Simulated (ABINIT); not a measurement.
Hf: positron calculation (part 1 of 2)

The run: positron calculation of Hf (2 atoms in the cell). Method and program: Kohn-Sham DFT of a periodic cell, LDA, JTH PAW LDA v2.0, no spin polarisation (ABINIT 10.8.3).

The structure derives from an entry of the Crystallography Open Database.

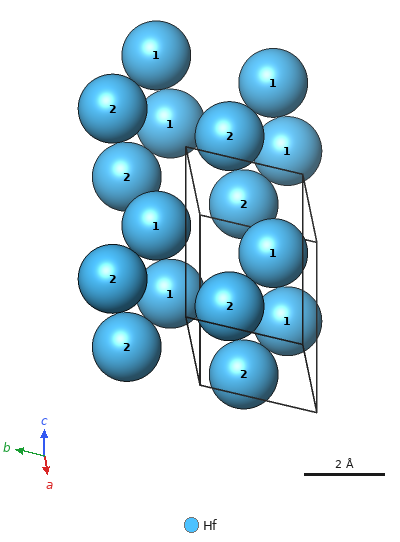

Fig. 1: The input geometry (spheres-only view of the cell of the calculation, repeated 2 × 2 × 2, seen at an oblique angle; atoms are numbered from 1 in the order of the input). An atom can appear more than once, as a periodic image.

Input file
```
ndtset 2

pp_dirpath "./"
pseudos "Hf.LDA_PW-JTH.xml"

acell 3*1.0 Angstrom
rprim
     3.1967000000     0.0000000000     0.0000000000
    -1.5983500000     2.7684234083     0.0000000000
     0.0000000000     0.0000000000     5.0578000000
ntypat 1
znucl 72
natom 2
typat 1 1
xred
            2/3            1/3            3/4
            1/3            2/3            1/4

ecut 353.748021 eV
pawecutdg 26.0

ixc 7

nstep 80

iomode 3
prteig 0
prtebands 0
prtwf 0

kptopt1 1
ngkpt1 7 7 4
nshiftk1 1
shiftk1 0.0 0.0 0.0
nband1 16
occopt1 4
tsmear1 0.2 eV
tolvrs1 1.0e-10
prtden1 1

positron2 1
ixcpositron2 11
getden2 1
kptopt2 0
nkpt2 1
kpt2 0.0 0.0 0.0
nband2 1
occopt2 2
occ2 1.0
posocc2 1.0
toldfe2 1.0e-7
nline2 10
nnsclo2 2
optforces2 0
optstress2 0
prtden2 0
```

Run on 1 thread of Arm Neoverse V1, 24 GiB of memory available, shared host.

Launch command:
```bash
abinit run.abi > log 2>&1
```

Log
```
.Version 10.8.3 of ABINIT
 DATASET    1 : space group P6_3/m m c (#194); Bravais hP (primitive hexag.)
================================================================================
 Values of the parameters that define the memory need for DATASET  1.
     intxc =       0    ionmov =       0      iscf =      17    lmnmax =      18
     lnmax =       6     mgfft =      32  mpssoang =       3    mqgrid =    3001
     natom =       2  nloc_mem =       2    nspden =       1   nspinor =       1
    nsppol =       1      nsym =      24    n1xccc =       1    ntypat =       1
    occopt =       4   xclevel =       1
       mpw =         691          nfft =       12800          nkpt =          24
 PAW method is used; the additional fine FFT grid is defined by:
   mgfftf=        45    nfftf =     40500
================================================================================
================================================================================

 DATASET    2 : space group P6_3/m m c (#194); Bravais hP (primitive hexag.)
================================================================================
 Values of the parameters that define the memory need for DATASET  2.
     intxc =       0    ionmov =       0      iscf =      17    lmnmax =      18
     lnmax =       6     mgfft =      32  mpssoang =       3    mqgrid =    3001
     natom =       2  nloc_mem =       2    nspden =       1   nspinor =       1
    nsppol =       1      nsym =      24    n1xccc =       1    ntypat =       1
    occopt =       2   xclevel =       1
       mpw =         344          nfft =       12800          nkpt =           1
 PAW method is used; the additional fine FFT grid is defined by:
   mgfftf=        45    nfftf =     40500
================================================================================
================================================================================

--------------------------------------------------------------------------------
------------- Echo of variables that govern the present computation ------------
--------------------------------------------------------------------------------
 -outvars: echo values of preprocessed input variables --------
            acell      1.8897261259E+00  1.8897261259E+00  1.8897261259E+00 Bohr
              amu      1.78490000E+02
             ecut      1.30000000E+01 Hartree
           getden1          0
           getden2          1
              ixc           7
      ixcpositron1          1
      ixcpositron2         11
           jdtset        1    2
           kptopt1          1
           kptopt2          0
         kptrlatt        7    0    0      0    7    0      0    0    4
          kptrlen1     3.82314272E+01
          kptrlen2     3.00000000E+01
            natom           2
            nband1         16
            nband2          1
           ndtset           2
            ngfft          20      20      32
          ngfftdg          30      30      45
             nkpt1         24
             nkpt2          1
            nline1          4
            nline2         10
           nnsclo1          0
           nnsclo2          2
            nstep          80
             nsym          24
           ntypat           1
           occopt1          4
           occopt2          2
        optforces1          2
        optforces2          0
        optstress1          1
        optstress2          0
        pawecutdg      2.60000000E+01 Hartree
         positron1          0
         positron2          1
           prtden1          1
           prtden2          0
        prtebands           0
           prteig           0
            prtwf           0
            rprim      3.1967000000E+00  0.0000000000E+00  0.0000000000E+00
                      -1.5983500000E+00  2.7684234083E+00  0.0000000000E+00
                       0.0000000000E+00  0.0000000000E+00  5.0578000000E+00
           shiftk1     0.00000000E+00  0.00000000E+00  0.00000000E+00
           shiftk2     5.00000000E-01  5.00000000E-01  5.00000000E-01
          spgroup         194
           toldfe1     0.00000000E+00 Hartree
           toldfe2     1.00000000E-07 Hartree
           tolvrs1     1.00000000E-10
           tolvrs2     0.00000000E+00
           tsmear1     7.34986444E-03 Hartree
           tsmear2     1.00000000E-02 Hartree
            typat      1  1
           useylm           1
           xangst      1.5983500000E+00  9.2280780277E-01  3.7933500000E+00
                      -1.1670022454E-16  1.8456156055E+00  1.2644500000E+00
            xcart      3.0204437533E+00  1.7438540141E+00  7.1683925997E+00
                      -2.2053146321E-16  3.4877080282E+00  2.3894641999E+00
             xred      6.6666666667E-01  3.3333333333E-01  7.5000000000E-01
                       3.3333333333E-01  6.6666666667E-01  2.5000000000E-01
            znucl       72.00000

================================================================================

 chkinp: Checking input parameters for consistency, jdtset=   1.

 chkinp: Checking input parameters for consistency, jdtset=   2.

================================================================================
== DATASET  1 ==================================================================

--- !DatasetInfo
iteration_state: {dtset: 1, }
dimensions: {natom: 2, nkpt: 24, mband: 16, nsppol: 1, nspinor: 1, nspden: 1, mpw: 691, }
cutoff_energies: {ecut:  13.0, pawecutdg:  26.0, }
electrons: {nelect:   2.40000000E+01, charge:   0.00000000E+00, occopt:   4.00000000E+00, tsmear:   7.34986444E-03, }
meta: {optdriver: 0, ionmov: 0, optcell: 0, iscf: 17, paral_kgb: 0, }
...

 Exchange-correlation functional for the present dataset will be:
  LDA: Perdew-Wang 92 LSD fit to Ceperley-Alder data - ixc=7
  J.P.Perdew and Y.Wang, PRB 45, 13244 (1992)

 Real(R)+Recip(G) space primitive vectors, cartesian coordinates (Bohr,Bohr^-1):
 R(1)=  6.0408875  0.0000000  0.0000000  G(1)=  0.1655386  0.0955737  0.0000000
 R(2)= -3.0204438  5.2315620  0.0000000  G(2)=  0.0000000  0.1911475  0.0000000
 R(3)=  0.0000000  0.0000000  9.5578568  G(3)=  0.0000000  0.0000000  0.1046260
 Unit cell volume ucvol=  3.0205960E+02 bohr^3
 Angles (23,13,12)=  9.00000000E+01  9.00000000E+01  1.20000000E+02 degrees

 Coarse grid specifications (used for wave-functions):

 getcut: wavevector=  0.0000  0.0000  0.0000  ngfft=  20  20  32
         ecut(hartree)=     13.000   => boxcut(ratio)=   2.03982

 Fine grid specifications (used for densities):

 getcut: wavevector=  0.0000  0.0000  0.0000  ngfft=  30  30  45
         ecut(hartree)=     26.000   => boxcut(ratio)=   2.00558

--- Pseudopotential description ------------------------------------------------
- pspini: atom type   1  psp file is ./Hf.LDA_PW-JTH.xml
 Pseudopotential format is: paw10
 basis_size (lnmax)=  6 (lmn_size= 18), orbitals=   0   0   1   1   2   2
 Spheres core radius: rc_sph= 2.41119446
 Shapefunction is SIN type: shapef(r)=[sin(pi*r/rshp)/(pi*r/rshp)]**2
 Radius for shape functions =  2.41119446
 Compensation charge density is not taken into account in XC energy/potential

   4.38839564E+03                                ecore*ucvol(ha*bohr**3)
--------------------------------------------------------------------------------

================================================================================

--- !BeginCycle
iteration_state: {dtset: 1, }
solver: {iscf: 17, nstep: 80, nline: 4, wfoptalg: 10, }
tolerances: {tolvrs: 1.00E-10, }
...

     iter   Etot(hartree)      deltaE(h)  residm     nres2
 ETOT  1  -99.795492533413    -9.980E+01 2.020E+00 5.661E-01
 ETOT  2  -100.55454742174    -7.591E-01 4.070E-02 2.491E-01
 ETOT  3  -100.55285687551     1.691E-03 9.898E-03 7.860E-03
 ETOT  4  -100.55292521215    -6.834E-05 3.392E-03 5.314E-04
 ETOT  5  -100.55292554683    -3.347E-07 1.147E-03 1.642E-05
 ETOT  6  -100.55292581110    -2.643E-07 9.073E-04 3.042E-06
 ETOT  7  -100.55292579361     1.748E-08 4.801E-04 2.899E-08
 ETOT  8  -100.55292580024    -6.624E-09 4.153E-04 2.891E-09
 ETOT  9  -100.55292580139    -1.158E-09 2.061E-04 1.306E-10
 ETOT 10  -100.55292580231    -9.151E-10 3.117E-04 9.866E-12

 At SCF step   10       nres2   =  9.87E-12 < tolvrs=  1.00E-10 =>converged.

 Cartesian components of stress tensor (hartree/bohr^3)
  sigma(1 1)=  3.29484268E-04  sigma(3 2)=  0.00000000E+00
  sigma(2 2)=  3.29484267E-04  sigma(3 1)=  0.00000000E+00
  sigma(3 3)=  3.00193550E-04  sigma(2 1)=  0.00000000E+00

--- !ResultsGS
iteration_state: {dtset: 1, }
comment   : Summary of ground state results
lattice_vectors:
- [  6.0408875,   0.0000000,   0.0000000, ]
- [ -3.0204438,   5.2315620,   0.0000000, ]
- [  0.0000000,   0.0000000,   9.5578568, ]
lattice_lengths: [   6.04089,    6.04089,    9.55786, ]
lattice_angles: [ 90.000,  90.000, 120.000, ] # degrees, (23, 13, 12)
lattice_volume:   3.0205960E+02
convergence: {deltae: -9.151E-10, res2:  9.866E-12, residm:  3.117E-04, diffor: null, }
etotal    :  -1.00552926E+02
entropy   :   0.00000000E+00
fermie    :  -5.99397230E-02
cartesian_stress_tensor: # hartree/bohr^3
- [  3.29484268E-04,   0.00000000E+00,   0.00000000E+00, ]
- [  0.00000000E+00,   3.29484267E-04,   0.00000000E+00, ]
- [  0.00000000E+00,   0.00000000E+00,   3.00193550E-04, ]
pressure_GPa:  -9.4065E+00
xred      :
- [  6.6667E-01,   3.3333E-01,   7.5000E-01, Hf]
- [  3.3333E-01,   6.6667E-01,   2.5000E-01, Hf]
cartesian_forces: # hartree/bohr
- [  2.22868347E-29,   2.44478890E-28,  -0.00000000E+00, ]
- [ -2.22868347E-29,  -2.44478890E-28,  -0.00000000E+00, ]
force_length_stats: {min:   2.45492629E-28, max:   2.45492629E-28, mean:   2.45492629E-28, }
...

 Integrated electronic density in atomic spheres:
 ------------------------------------------------
 Atom  Sphere_radius  Integrated_density
    1        2.41119          9.50138392
    2        2.41119          9.50138392

================================================================================

 ----iterations are completed or convergence reached----

 Mean square residual over all n,k,spin=   21.647E-07; max=  31.173E-05
 reduced coordinates (array xred) for    2 atoms
       0.666666666667      0.333333333333      0.750000000000
       0.333333333333      0.666666666667      0.250000000000
 rms dE/dt=  7.0815E-28; max dE/dt=  1.3463E-27; dE/dt below (all hartree)
    1      -0.000000000000     -0.000000000000      0.000000000000
    2       0.000000000000      0.000000000000      0.000000000000
```
